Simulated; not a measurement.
# Vibrational modes of Mg₂Si

Mg₂Si, cubic, space group Fm3̄m (No. 225); a = 6.350 Å. Drawn are two of the zone-centre modes. The arrows give direction and relative size of each atom's displacement. Modes computed with PBEsol by linear response.

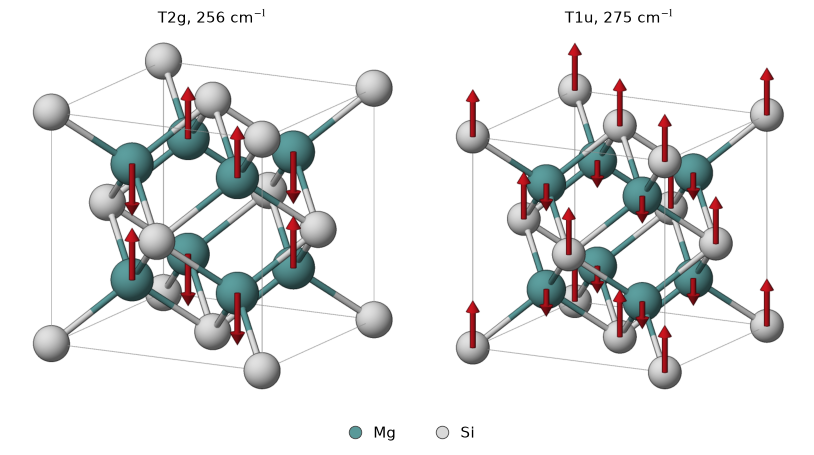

- The T2g mode at 256 cm⁻¹ is threefold, so the motion can also point elsewhere; in it only Mg atoms move.
- The T1u mode at 275 cm⁻¹ is threefold, so the motion can also point elsewhere; in it Si has 63 % of the kinetic energy.

The run (DFPT phonons, PBEsol, Mg2Si, 3 atoms, k-mesh 10×10×10, cutoff 420 eV) took 5.5 s on 4 threads of Arm Neoverse V2, shared host.
